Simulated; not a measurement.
# Charge state 0 of O_i (4-fold void) in Ga2O3 (R-3c), part 2 of 2

Wanted: the geometry of O_i (4-fold void) at charge 0 in Ga2O3 (R-3c), and the states that it brings. We take a cell of 80 host atoms with 1 O put in.

Plane-wave PAW DFT, PBEsol; relaxation and single points of a defect supercell.

So far: Starting point; Relaxing the atoms, PBEsol.

## (2) Relaxing the atoms, PBEsol (continued)

Level of this step: plane-wave PAW DFT, PBEsol; relaxation of all atoms of a defect supercell; PAW set soft_1.

Step by step:

```csv
step,energy less that of the first step (eV),largest force component (eV/Å)
1,0.0000,5.1132
2,-2.7924,2.1248
3,-3.8270,0.4232
4,-3.8791,0.5875
5,-4.0306,0.4909
6,-4.1744,0.1464
7,-4.1921,0.0606
8,-4.1935,0.0148
```

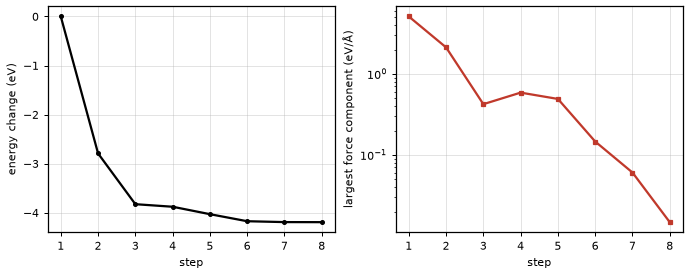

Energy and largest force along the relaxation.

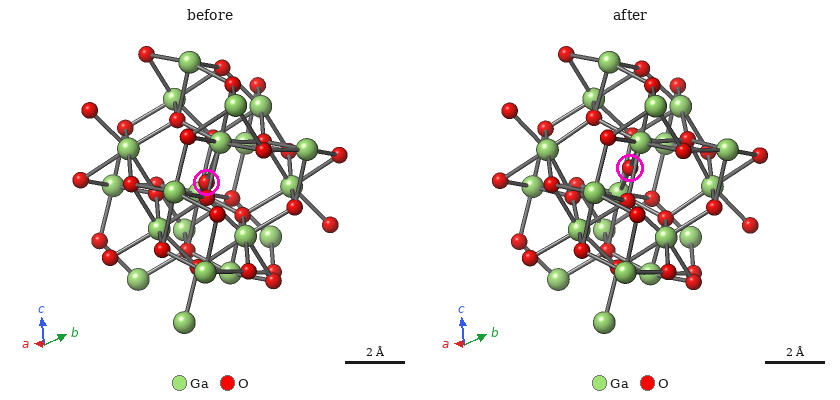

Before and after: the atoms that start within 5 Å of the centre. O81, which moves most, is ringed if it is among them.

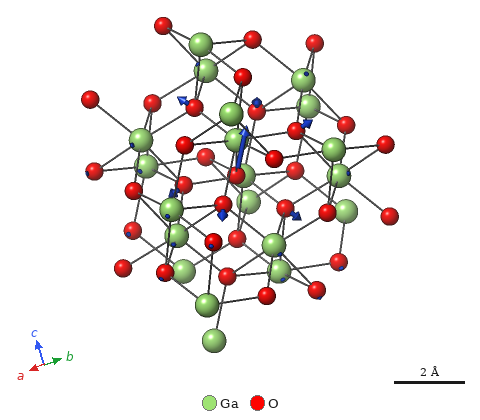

Displacements in the relaxation from the typed sites near the centre, exaggerated, the mean shift taken out; the longest in the cell stands for 0.52 Å.

The atoms that moved most (Å, from the sites as typed, ahead of the random displacement, the mean shift of all atoms taken out):

```csv
atom,dx,dy,dz,length
O81,-0.268,-0.392,0.213,0.521
O26,0.057,0.144,0.066,0.168
O75,-0.147,-0.018,0.070,0.164
O17,0.098,-0.111,0.067,0.163
O8,0.141,0.028,-0.076,0.162
O69,-0.085,0.111,-0.074,0.158
O60,-0.044,-0.123,-0.073,0.150
Ga14,0.039,0.000,-0.023,0.046
```

The largest force component ends at 0.0148 eV/Å, within the tolerance of 0.02 eV/Å. The energy fell by 4.19 eV, counted from the randomly displaced start.

Neighbours of O81 at the end:

```csv
atom,distance (Å)
Ga33,1.942
Ga41,1.973
O26,2.221
O17,2.223
O75,2.225
O60,2.242
O69,2.243
O8,2.246
```

## (3) Single point on the relaxed structure

Defect states can disperse in a cell of this size, so the energy is taken again at a 2×2×2 shifted mesh, on the relaxed structure. This run also reports how far each state near the gap is spread, and the spin density at the nuclei.

The sampling is now a 2×2×2 shifted mesh.

The input, q0_M2.point/input.yaml:

```yaml
crystal:
  checkpoint: "../q0_M2.relax.run"
  host: checkpoint
basis:
  ecutwfc: 420
  xc_grid: 2
hamiltonian:
  xc: pbesol
  pseudopotentials: { kind: paw, paw: { folder: soft_1 }, xc_functional: pbe }
kpoints:
  mp_grid: { grid: [2, 2, 2], shift: [0.5, 0.5, 0.5] }
magnetization:
  spin_polarized: true
  initial_magnetization: 2
  spin_locking: { lock_magnetization: hard }
scf:
  occupations: { method: fermi_dirac, width: 0.01 }
  max_iter: 60
output:
  forces: true
  eigenvalues: true
  charged_corrections:
    epsilon: [4.48, 4.48, 4.34]
    static_epsilon: [13.08, 13.08, 18.82]
    defect_position: [0.043095, 0.488884, 0.447135]
  eigenstates: { localisation: true }
  populations: true
  efg: {}
  band_densities: [{ bands: [v1, v1] }, { bands: [c1, c1] }]
  write_density: true
  write_potential: true
  volumetric_format: npy
checkpoint:
  read: "../q0_M2.relax.run"
  write: "../q0_M2.point.run"
  compress: false
  write_wavefunctions: false
  write_every: 100000
```

On the command line:

```sh
$ dft run input.yaml --threads 4 --pin off --max-ram 15073MiB --backend cpu --events-out ev --progress --plain --runs-dir out
```

Numbers of over 12 decimals in the logs are rounded to 6 here.

Output:

```text
[...]
crystal.checkpoint: the structure is that of <dir>, a `relax` run, at its step 8: its result, under pbesol at a charge of 0 e; 81 atoms read, 0 with a starting moment; crystal.structure_sha256 for this input is
[...]
Crystal: 81 atoms, lattice volume = 776.784 Å³
Basis set: ecut = 420 eV, 15215 PW (Γ), exchange–correlation on 144×144×144 points (8 copies of the dense FFT grid, shifted against one another)
Bands: 437, of which v1, the nominal top of the filled ones, is band 355 counted from 1 (354 counted from 0)
Symmetry: 1 space group operations
[...]
k-points: 4 of 8 (time reversal used)
[...]
Stability of the state it starts from, as read at its close in the collinear treatment: not read negative (Ritz values of 1 − χ₀K, real part plus size of imaginary part, from 0.95 to 1.1, by its mixing steps under no symmetry); [...]
Starting moments: Σ|m| = 2 μB on 81 of 81 sites; this step starts from the density that it was given
[...]
iter 1 solved again at ethr=7.41e-7 eV; its pass at ethr=3.10e-3 eV (dr2=5.26e-3 eV) is discarded
[...]
SCF iter   7: F=-147288.049712 eV  HF=-147288.049712 eV  |F-HF|=2.65e-8  |Δ(HF+E_count)|=   9.07e-8  Δρ=2.05e-6 (↑1.52e-6 ↓2.05e-6)  dr2=8.73e-8  dr2_m=3.92e-9  M=2.000 μB ∫|m|=2.160 μB  ethr=1.41e-11  ⟨swp⟩=8.0  Hψ=22348  notcnv=0
SCF 1 converged in 7 iterations: F = -147288.049712 eV  dr2 = 8.73e-8
[...]
SCF converged after 7 iterations
[...]
Magnetization: 2.0000 μB (356.0000 up, 354.0000 down)
Absolute magnetization: 2.1598 μB (∫|ρ↑−ρ↓|, with the PAW one-centre terms)
[...]
Per-site moments (μB) at R_I (Å): [(0.00130679, 0.789450), (-0.000403097, 0.795497), (-4.508506850515981e-5, 0.794750), [... 78 left out ...]
Free energy (F): -147288.049712 eV
[...]
Internal energy: -147288.049712 eV  (E = F + TS)
E sigma→0 (E₀):  -147288.049712 eV
Fermi energy:    10.360368 (↑ 10.866891, ↓ 10.360368) eV
[...]
--- Forces (eV/Å), atoms counted from 1 ---
  atom   1  Ga    -0.00779112     0.00234294    -0.01610206
  atom   2  Ga    -0.00142445     0.01082121     0.01223763
  [... 5 atoms left out ...]
  atom   8  O     -0.01866703    -0.02541526    -0.01806103
  [... 8 atoms left out ...]
  atom  17  O     -0.03616948     0.00215099     0.01648013
  [... 8 atoms left out ...]
  atom  26  O      0.00847810    -0.02708570     0.02048099
  [... 6 atoms left out ...]
  atom  33  Ga     0.01361760    -0.00380322     0.00559539
  [... 7 atoms left out ...]
  atom  41  Ga    -0.00446964     0.00181504    -0.00298663
  [... 18 atoms left out ...]
  atom  60  O     -0.01715211     0.02204262    -0.01548089
  [... 8 atoms left out ...]
  atom  69  O      0.03134631    -0.00223133    -0.01473595
  [... 5 atoms left out ...]
  atom  75  O      0.02377321     0.02226647     0.01807086
  [... 5 atoms left out ...]
  atom  81  O      0.00246637    -0.00146298    -0.00701560
  max |Σ_I F_I| component: 7.76e-6 eV/Å
--- PAW observables at the nuclei: V_zz in 10²¹ V/m², potentials from the cell's mean, atoms counted from 1 ---
  [... 2 lines on atoms farther from the defect left out ...]
  atom   2  Ga V_zz =    -1.926178   η = 0.9412   by run symmetry: allowed
            electrostatic potential = -4134.750945 V   contact ρ = 191120.787030 e/Å³   contact ρ_s (e/Å³): all electrons -0.063296, valence -0.062210
  [... 10 lines on atoms farther from the defect left out ...]
  atom   8  O  V_zz =    +3.677624   η = 0.8373   by run symmetry: allowed
[...]
atom  17  O  V_zz =    +3.571955   η = 0.6651   by run symmetry: allowed
[...]
atom  26  O  V_zz =    +3.533360   η = 0.6611   by run symmetry: allowed
[...]
atom  33  Ga V_zz =    -3.926246   η = 0.0159   by run symmetry: allowed
[...]
atom  41  Ga V_zz =    -2.597664   η = 0.0097   by run symmetry: allowed
[...]
atom  60  O  V_zz =    +3.609428   η = 0.8268   by run symmetry: allowed
[...]
atom  69  O  V_zz =    +3.639802   η = 0.8298   by run symmetry: allowed
[...]
atom  75  O  V_zz =    +3.620745   η = 0.6705   by run symmetry: allowed
[...]
atom  81  O  V_zz =   -11.486942   η = 0.0039   by run symmetry: allowed
[...]
--- Band table (eV; the first three rows and the last of 8) ---
[...]
[... further k-points left out ...]
--- Löwdin populations: 81 sites ---
  site symbol       q [e]    m [muB]
     0     Ga     11.9787     0.0010
     1     Ga     11.9810    -0.0045
  [... 5 atoms left out ...]
     7      O      6.6119     0.1148
  [... 8 atoms left out ...]
    16      O      6.6065     0.1380
  [... 8 atoms left out ...]
    25      O      6.6061     0.1393
  [... 6 atoms left out ...]
    32     Ga     11.9795    -0.0240
  [... 7 atoms left out ...]
    40     Ga     11.9813    -0.0219
  [... 18 atoms left out ...]
    59      O      6.6106     0.1191
  [... 8 atoms left out ...]
    68      O      6.6109     0.1183
  [... 5 atoms left out ...]
    74      O      6.6077     0.1339
  [... 5 atoms left out ...]
    80      O      6.2216     1.2209
  spilling = 0.002475 (of n_electrons = 710.000000)
--- Band densities, each state counted as filled ---
  window                                       electrons  max residual (eV)  cut levels
  bands: [v1, v1]                    1.000000 + 1.000000             7.6e-5           0
  bands: [c1, c1]                    1.000000 + 1.000000             8.2e-5           0
```

Run time: 5 min. Hardware: 4 threads of Arm Neoverse V2, shared host; peak memory 6.4 GiB.

Under PBEsol at a 2×2×2 shifted mesh the largest force component on this structure is 0.04 eV/Å.

From eigenstates.tsv, first k-point; energies on the run's zero. The participation number counts the atoms that a state is spread over, of 81; bands count from 0.

```csv
spin,band,energy (eV),occupation,participation,largest share on,share
down,348,8.877,1.00,36.1,O8,0.06
down,349,8.879,1.00,35.6,O77,0.05
down,350,8.882,1.00,44.1,O49,0.04
down,351,8.899,1.00,40.3,O20,0.04
down,352,8.903,1.00,39.0,O66,0.05
down,353,9.866,1.00,7.9,O81,0.29
down,354,10.815,0.00,3.1,O81,0.54
down,355,10.826,0.00,3.1,O81,0.54
down,356,12.282,0.00,79.8,Ga34,0.01
down,357,14.126,0.00,80.2,O7,0.01
down,358,15.181,0.00,66.7,Ga14,0.03
up,350,8.848,1.00,43.8,O48,0.04
up,351,8.879,1.00,37.8,O9,0.06
up,352,8.881,1.00,37.9,O25,0.06
up,353,9.366,1.00,10.6,O81,0.23
up,354,9.451,1.00,7.4,O81,0.28
up,355,9.457,1.00,7.4,O81,0.28
up,356,12.265,0.00,79.8,Ga34,0.01
up,357,14.106,0.00,80.2,O79,0.01
up,358,15.161,0.00,66.6,Ga14,0.03
up,359,15.163,0.00,66.6,Ga52,0.03
up,360,15.171,0.00,45.4,Ga41,0.07
```

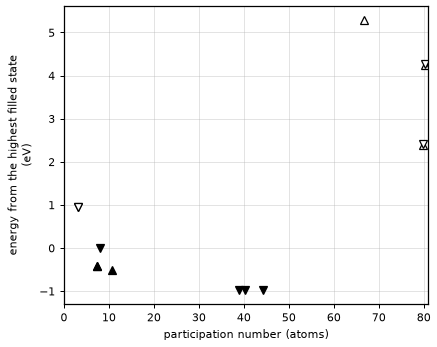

States next to the filling edge at the first k-point: energy against spread. Filled marks are occupied, open marks empty; triangles up and down are the spins.

Under PBEsol at the first k-point of a 2×2×2 shifted mesh, the highest filled state is spin down, spread over 8 of 81 atoms, and the lowest empty one, 0.95 eV above it, is spin down, spread over 3 of 81 atoms.

Valence electrons by atom (Löwdin), nearest atoms first, with the excess over far atoms of the same element, which can also hold differences between inequivalent host sites (the log counts sites from 0):

```csv
atom,distance from the centre (Å),electrons,excess
O81,0.52,6.222,-0.423
Ga41,1.82,11.981,0.004
O8,1.97,6.612,-0.032
O26,1.98,6.606,-0.038
O69,1.98,6.611,-0.033
Ga33,2.21,11.980,0.002
Ga2,2.50,11.981,0.004
O17,2.56,6.607,-0.038
```

The largest moments in the atoms' spheres: O81 1.07, O26 0.12, O17 0.12, O75 0.12, O60 0.11, O69 0.11 μB.

Isotropic hyperfine couplings from the contact spin densities (Fermi contact term with core polarisation, no dipolar part), the largest:

```csv
atom,isotope,distance from the centre (Å),contact spin density (e/Å³),A (MHz)
Ga33,69Ga,2.21,-0.747,-59.5
Ga41,69Ga,1.82,-0.634,-50.6
O81,17O,0.52,0.330,-14.8
O26,17O,1.98,0.198,-8.9
O17,17O,2.56,0.194,-8.7
O75,17O,2.58,0.185,-8.3
O60,17O,2.56,0.164,-7.4
O69,17O,1.98,0.161,-7.2
O8,17O,1.97,0.153,-6.9
Ga24,69Ga,2.59,-0.0728,-5.8
```

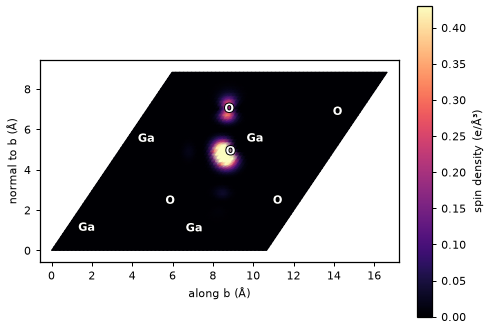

Spin density in the bc plane at fractional x = 0.043, through the centre, with atoms of Ga and O within 0.45 Å of it.

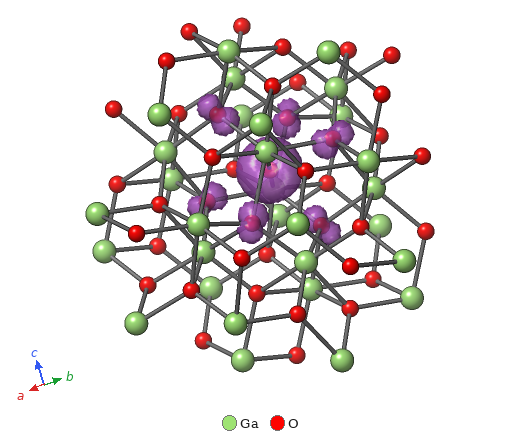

Surface of spin density = 0.072 e/Å³, which holds about 70 % of the integral of its size. Atoms within 5.5 Å of the centre are drawn.

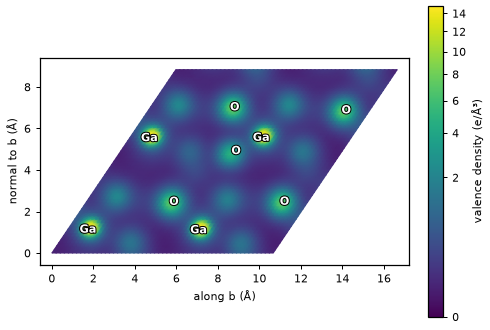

Valence density in the bc plane at fractional x = 0.043, through the centre, with atoms of Ga and O within 0.45 Å of it. It is the smooth field of the valence electrons, not physical close to the nuclei. The colour scale is stretched toward low values.

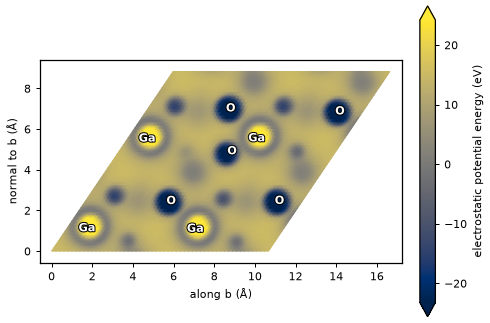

Electrostatic potential energy in the bc plane at fractional x = 0.043, through the centre, with atoms of Ga and O within 0.45 Å of it. With pseudopotentials it is smooth inside the atoms' cores, unlike the true potential.

## (4) What came out

```yaml
charge: 0
total_moment: 2.00 μB, locked in the input
energy_over_the_lowest_state_of_this_charge_uncorrected: 1.52 eV
energy_gained_in_the_first_finished_relaxation_of_this_state_as_set_up: 4.19 eV, from the start as set up
largest_displacement_from_the_places_given_at_the_start: 0.52 Å
neighbours_of_o81: Ga 1.94, Ga 1.97, O 2.22, O 2.22, O 2.23, O 2.24, O 2.24, O 2.25 Å
highest_filled_state_at_the_first_k_point: spin down, spread over 8 of 81 atoms
lowest_empty_state_at_the_first_k_point: 0.95 eV above it, spin down, spread over 3 of 81 atoms
largest_moment_in_an_atom_s_sphere: 1.07 μB on O81
largest_contact_hyperfine_coupling: -60 MHz (69Ga, Ga33)
```

What this shows: At charge 0 the cell relaxes by 4.19 eV from its start (a figure that depends in part on that start) in its first finished relaxation; after the last one (PBEsol) atoms stand up to 0.52 Å from the places given at the start; at the first k-point the highest filled state is spread over 8 of 81 atoms and the lowest empty one lies 0.95 eV above it. place-levels (PBEsol) holds charge 0 at 0 μB (lowest) and 2 μB (1.52 eV over the lowest), and puts (+1/0) at 0.77 eV and (0/−1) at 2.64 eV (no change of the lowest state) above the valence top, with a gap of 2.70 eV. Another run of this charge, with another spin or start, lies 1.52 eV lower under PBEsol at a 2×2×2 shifted mesh, so this is not the ground state. The energy fell by 4.193 eV from the randomly displaced start; against the sites as typed, O81 ends farthest off, by 0.52 Å, once the mean shift is taken out. What this leaves open: PBEsol makes the gap too small and tends to spread out bound carriers.

[Logs are printed without paths, hosts, clocks, repeated set-up lines and the standing remarks that a program may print on its own settings, such as how far it seeks lower states.]

[Hosts, paths, dates, database ids (printed as entryN), source tags and the programs' standing remarks are cut or masked in the printed files.]

[A defect's name tells the site on which it was built; relaxed atoms can leave that site.]

[For some hosts the program warned that the k-mesh of the response run may be too coarse for force constants and the static dielectric constant; such warnings are not shown here.]
